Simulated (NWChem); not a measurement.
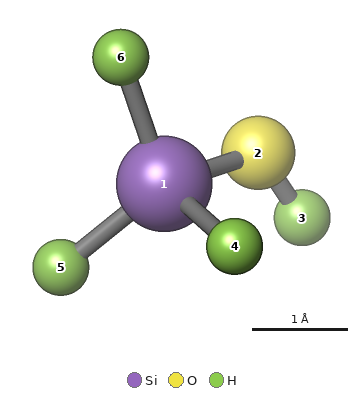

Figure 1. The input geometry (ball-and-stick view, seen at a tilt; atoms are numbered from 1 in the order of the input). Bond lengths as drawn: H–O 0.95 Å, H–Si 1.45 to 1.46 Å and O–Si 1.63 Å.

**Single-point calculation, with input and output: SiH$_{4}$O (part 1 of 4)**

SiH$_{4}$O (Si(OH)H3), SMILES [H][Si]([H])([H])O, computed with B3LYP/jun-cc-pV(D+d)Z, RKS, dispersion D3(0), COSMO-KS solvent nitromethane (NWChem 7.3.0).

The geometry comes from this level: GFN2-xTB.

## What the program printed
```
Northwest Computational Chemistry Package (NWChem) 7.3.0
             --------------------------------------------------------

           Job information
           ---------------

    nwchem branch   = 7.3.0
    use scalapack   = T
    input           = h4osi.nw
    prefix          = h4osi.
    data base       = ./h4osi.db
    status          = startup
    nproc           =        1

           Memory information
           ------------------

    heap     =     72089598 doubles =      550.0 Mbytes
    stack    =     72089595 doubles =      550.0 Mbytes
    global   =    144179200 doubles =     1100.0 Mbytes (distinct from heap & stack)
    total    =    288358393 doubles =     2200.0 Mbytes
    verify   = yes
    hardfail = no

           Directory information
           ---------------------

  0 permanent = .
  0 scratch   = .

                                NWChem Input Module
                                -------------------

 Scaling coordinates for geometry "geometry" by  1.889725989
 (inverse scale =  0.529177249)

 C1  symmetry detected

                             Geometry "geometry" -> ""
                             -------------------------

 Output coordinates in angstroms (scale by  1.889725989 to convert to a.u.)

  No.       Tag          Charge          X              Y              Z
 ---- ---------------- ---------- -------------- -------------- --------------
    1 Si                  14.0000     0.00410245    -0.55919733    -0.00008302
    2 O                    8.0000    -0.05339181     1.06498900     0.00026925
    3 H                    1.0000     0.73275478     1.60342717    -0.00164647
    4 H                    1.0000     0.69291733    -1.04391202     1.19782626
    5 H                    1.0000     0.71750833    -1.04275644    -1.18351369
    6 H                    1.0000    -1.40969677    -0.89574677    -0.01463466

      Atomic Mass
      -----------

      Si                27.976930
      O                 15.994910
      H                  1.007825

 Effective nuclear repulsion energy (a.u.)      65.6694825129

            Nuclear Dipole moment (a.u.)
            ----------------------------
        X                 Y               Z
 ---------------- ---------------- ----------------
     0.6874511713    -1.2998266436    -0.0018459816

            XYZ format geometry
            -------------------
     6
 geometry
 Si                    0.00410245    -0.55919733    -0.00008302
 O                    -0.05339181     1.06498900     0.00026925
 H                     0.73275478     1.60342717    -0.00164647
 H                     0.69291733    -1.04391202     1.19782626
 H                     0.71750833    -1.04275644    -1.18351369
 H                    -1.40969677    -0.89574677    -0.01463466

 ==============================================================================
                                internuclear distances
 ------------------------------------------------------------------------------
       center one      |      center two      | atomic units |  angstroms
 ------------------------------------------------------------------------------
    2 O                |   1 Si               |     3.07119  |     1.62520
    3 H                |   2 O                |     1.80065  |     0.95286
    4 H                |   1 Si               |     2.76727  |     1.46438
    5 H                |   1 Si               |     2.76655  |     1.46400
    6 H                |   1 Si               |     2.74648  |     1.45338
 ------------------------------------------------------------------------------
                         number of included internuclear distances:          5
 ==============================================================================

 ==============================================================================
                                 internuclear angles
 ------------------------------------------------------------------------------
        center 1       |       center 2       |       center 3       |  degrees
 ------------------------------------------------------------------------------
    2 O                |   1 Si               |   4 H                |   110.32
    2 O                |   1 Si               |   5 H                |   110.33
    2 O                |   1 Si               |   6 H                |   101.36
    4 H                |   1 Si               |   5 H                |   108.83
    4 H                |   1 Si               |   6 H                |   112.90
    5 H                |   1 Si               |   6 H                |   112.92
    1 Si               |   2 O                |   3 H                |   122.38
 ------------------------------------------------------------------------------
                            number of included internuclear angles:          7
 ==============================================================================

 Summary of "ao basis" -> "" (spherical)
 ------------------------------------------------------------------------------
       Tag                 Description            Shells   Functions and Types
 ---------------- ------------------------------  ------  ---------------------
 *                      jun-cc-pV(D+d)Z               on all atoms

 Summary of "cd basis" -> "" (spherical)
 ------------------------------------------------------------------------------
       Tag                 Description            Shells   Functions and Types
 ---------------- ------------------------------  ------  ---------------------
 *                  weigend coulomb fitting           on all atoms

                                 NWChem DFT Module
                                 -----------------

                      Basis "ao basis" -> "ao basis" (spherical)
                      -----
  [basis functions not shown]

 Summary of "ao basis" -> "ao basis" (spherical)
 ------------------------------------------------------------------------------
       Tag                 Description            Shells   Functions and Types
 ---------------- ------------------------------  ------  ---------------------
 Si                     jun-cc-pV(D+d)Z             11       27   5s4p2d
 O                      jun-cc-pV(D+d)Z              8       18   4s3p1d
 H                      jun-cc-pV(D+d)Z              3        5   2s1p

                      Basis "cd basis" -> "cd basis" (spherical)
                      -----
  [basis functions not shown]

 Summary of "cd basis" -> "cd basis" (spherical)
 ------------------------------------------------------------------------------
       Tag                 Description            Shells   Functions and Types
 ---------------- ------------------------------  ------  ---------------------
 Si                 weigend coulomb fitting         17       51   8s4p3d1f1g
 O                  weigend coulomb fitting         15       49   6s4p3d1f1g
 H                  weigend coulomb fitting          5       11   3s1p1d

 Summary of "ao basis" -> "ao basis" (spherical)
 ------------------------------------------------------------------------------
       Tag                 Description            Shells   Functions and Types
 ---------------- ------------------------------  ------  ---------------------
 Si                     jun-cc-pV(D+d)Z             11       27   5s4p2d
 O                      jun-cc-pV(D+d)Z              8       18   4s3p1d
 H                      jun-cc-pV(D+d)Z              3        5   2s1p

 in cosmo_initialize ...

 solvent parameters
 solvname_short: unkn
 solvname_long:  unknown
 dielec:       36.5620

          ---------------
          -cosmo- solvent
          ---------------
 Cosmo: Klamt-Schuurmann, doi: 10.1039/P29930000799
 SES surface, doi: 10.1002/jcc.540151009, ??
 dielectric constant -eps-     =  36.56
 screen = (eps-1)/(eps+1/2)    =   0.95953
 surface charge correction     = scale

  solvent excluded surface
 --------------------------

 ---------- ATOMIC COORDINATES (A.U.) ------------ VDWR(ANG.) --
     1    0.00775251   -1.05672972   -0.00015689     2.457
     2   -0.10089589    2.01253738    0.00050882     1.720
     3    1.38470575    3.03003799   -0.00311138     1.300
     4    1.30942388   -1.97270768    2.26356340     1.300
     5    1.35589414   -1.97052394   -2.23651657     1.300
     6   -2.66394062   -1.69271596   -0.02765549     1.300
 number of -cosmo- surface points =      497
 molecular surface =     88.844 angstrom**2
 molecular volume  =     73.681 angstrom**3
 G(cav/disp)       =      1.304 kcal/mol
 -lineq- algorithm             =   0
 solvent radius (ang.)         =   0.500
 atomic radii =
 --------------
    1 14.000  2.457
    2  8.000  1.720
    3  1.000  1.300
    4  1.000  1.300
    5  1.000  1.300
    6  1.000  1.300
 ...... end of -cosmo- initialization ......

  Caching 1-el integrals

            General Information
            -------------------
          SCF calculation type: DFT
          Wavefunction type:  closed shell.
          No. of atoms     :     6
          No. of electrons :    26
           Alpha electrons :    13
            Beta electrons :    13
          Charge           :     0
          Spin multiplicity:     1
          Use of symmetry is: off; symmetry adaption is: off
          Maximum number of iterations:  50
          This is a Direct SCF calculation.
          AO basis - number of functions:    65
                     number of shells:    31
          A Charge density fitting basis will be used.
          CD basis - number of functions:   144
                     number of shells:    52
          Convergence on energy requested:  1.00D-07
          Convergence on density requested:  1.00D-05
          Convergence on gradient requested:  5.00D-04

              XC Information
              --------------
                         B3LYP Method XC Potential
                     Hartree-Fock (Exact) Exchange  0.200
                        Slater Exchange Functional  0.800 local
                    Becke 1988 Exchange Functional  0.720 non-local
              Lee-Yang-Parr Correlation Functional  0.810
                  VWN I RPA Correlation Functional  0.190 local

             Grid Information
             ----------------
          Grid used for XC integration:  coarse
          Radial quadrature: Mura-Knowles
          Angular quadrature: Lebedev.
          Tag              B.-S. Rad. Rad. Pts. Rad. Cut. Ang. Pts.
          ---              ---------- --------- --------- ---------
          Si                  1.10       70          10.0       302
          O                   0.60       35          10.0       302
          H                   0.35       35          10.0       302
          Grid pruning is: on
          Number of quadrature shells:   245
          Spatial weights used:  Erf1

          Convergence Information
          -----------------------
          Convergence aids based upon iterative change in
          total energy or number of iterations.
          Levelshifting, if invoked, occurs when the
          HOMO/LUMO gap drops below (HL_TOL):  1.00D-02
          DIIS, if invoked, will attempt to extrapolate
          using up to (NFOCK): 10 stored Fock matrices.

                    Damping( 0%)  Levelshifting(0.5)       DIIS
                  --------------- ------------------- ---------------
          dE  on:    start            ASAP                start
          dE off:    2 iters         50 iters            50 iters

      Screening Tolerance Information
      -------------------------------
          Density screening/tol_rho:  1.00D-10
          AO Gaussian exp screening on grid/accAOfunc:  16
          CD Gaussian exp screening on grid/accCDfunc:  20
          XC Gaussian exp screening on grid/accXCfunc:  20
          Schwarz screening/accCoul:  1.00D-08

      Dispersion Parameters
      ---------------------

             DFT-D3 Model
          s6 scale factor  :        1.000000000000
          s8 scale factor  :        1.703000000000
          sr6 scale factor :        1.261000000000
          sr8 scale factor :        1.000000000000
              vdW contrib  :       -0.001902701007

      Superposition of Atomic Density Guess
      -------------------------------------

 Sum of atomic energies:        -365.59993261

      Non-variational initial energy
      ------------------------------

 Total energy =    -366.226032
 1-e energy   =    -635.396169
 2-e energy   =     203.500654
 HOMO         =      -0.398139
 LUMO         =       0.002892

   Time after variat. SCF:      1.2

      3 Center 2 Electron Integral Information
      ----------------------------------------
          Maximum number of 3-center 2e- integrals is:          608400.
            This is reduced with Schwarz screening to:          426672.
            Incore requires a per proc buffer size of:          387217.
          Minimum dble words available (all nodes) is:       144159260
                   This is reduced (for later use) to:       143913915
                      proc 0 Suggested buffer size is:          387217
                         Max Suggested buffer size is:          387217
                              no. integral batches is:            1000

          Incore memory use for 3-center 2e- integrals is turned off.

     ---------------------------------------------
      Total Density - Mulliken Population Analysis
     ---------------------------------------------

    Atom       Charge   Shell Charges
 -----------   ------   -------------------------------------------------------
    1 Si  14    13.37   2.00  2.02  0.75  0.44  0.02  6.00  1.21  0.67  0.02  0.01  0.23
    2 O    8     8.79   2.00  0.87  0.85  0.03  3.12  1.85  0.07  0.00
    3 H    1     0.61   0.54  0.01  0.07
    4 H    1     1.08   0.71  0.36  0.01
    5 H    1     1.08   0.71  0.36  0.01
    6 H    1     1.07   0.71  0.35  0.01
   Time prior to 1st pass:      1.2

 Grid_pts file          = ./h4osi.gridpts.0
 Record size in doubles =  12289        No. of grid_pts per rec  =   3070
 Max. records in memory =     28        Max. recs in file   = *********

           Memory utilization after 1st SCF pass:
           Heap Space remaining (MW):       38.17            38171638
          Stack Space remaining (MW):       72.09            72089020

   convergence    iter        energy       DeltaE   RMS-Dens  Diis-err    time
 ---------------- ----- ----------------- --------- --------- ---------  ------
     COSMO gas phase
 d= 0,ls=0.0,diis     1   -367.1312787851 -4.33D+02  1.42D-02  4.48D-01     3.0
 d= 0,ls=0.0,diis     2   -367.0859729786  4.53D-02  7.80D-03  9.84D-01     4.7
 d= 0,ls=0.0,diis     3   -367.1792614004 -9.33D-02  1.02D-03  1.53D-02     6.4
 d= 0,ls=0.0,diis     4   -367.1806888089 -1.43D-03  2.18D-04  3.05D-04     8.0
 d= 0,ls=0.0,diis     5   -367.1807266710 -3.79D-05  4.01D-05  7.88D-06     9.8
  Resetting Diis
 d= 0,ls=0.0,diis     6   -367.1807277960 -1.13D-06  7.12D-06  3.26D-07    11.5
 d= 0,ls=0.0,diis     7   -367.1807278388 -4.28D-08  1.48D-06  5.38D-09    13.3

           Memory utilization after 1st SCF pass:
           Heap Space remaining (MW):       38.17            38170134
          Stack Space remaining (MW):       72.09            72089020

   convergence    iter        energy       DeltaE   RMS-Dens  Diis-err    time
 ---------------- ----- ----------------- --------- --------- ---------  ------
     COSMO solvation phase
 d= 0,ls=0.0,diis     1   -367.1866238273 -5.90D-03  1.68D-03  2.72D-03    15.9
 d= 0,ls=0.0,diis     2   -367.1872239885 -6.00D-04  3.89D-04  9.30D-04    18.4
 d= 0,ls=0.0,diis     3   -367.1872741124 -5.01D-05  1.61D-04  4.92D-04    20.9
 d= 0,ls=0.0,diis     4   -367.1873175441 -4.34D-05  3.41D-05  1.26D-05    23.5
 d= 0,ls=0.0,diis     5   -367.1873188148 -1.27D-06  4.22D-06  5.34D-08    26.0
 d= 0,ls=0.0,diis     6   -367.1873188227 -7.93D-09  1.03D-06  5.86D-09    28.6

         Total DFT energy =     -367.187318822700
      One electron energy =     -637.743087785938
           Coulomb energy =      235.891909579159
    Exchange-Corr. energy =      -31.088869872133
 Nuclear repulsion energy =       65.669482512901

    Dispersion correction =       -0.001902701007

             COSMO energy =        0.085149444317

 Numeric. integr. density =       26.000072408272

     Total iterative time =     27.4s

                                   COSMO solvation results
                                   -----------------------

                 gas phase energy =      -367.180727838788
                 sol phase energy =      -367.187318822700
 (electrostatic) solvation energy =         0.006590983912 (    4.14 kcal/mol)

                       DFT Final Molecular Orbital Analysis
                       ------------------------------------

 Vector    1  Occ=2.000000D+00  E=-6.615615D+01
              MO Center=  4.1D-03, -5.6D-01, -8.3D-05, r^2= 4.7D-03
   Bfn.  Coefficient  Atom+Function         Bfn.  Coefficient  Atom+Function
  ----- ------------  ---------------      ----- ------------  ---------------
     1      1.000003  1 Si s
```

Time and hardware: the NWChem run behind this (6 atoms in its input) needed 29 s of wall time on one thread of AMD EPYC 7R43 (Zen 3). Launch command: `nwchem h4osi.nw > h4osi.out`. The host was shared with other jobs, which can slow a run.
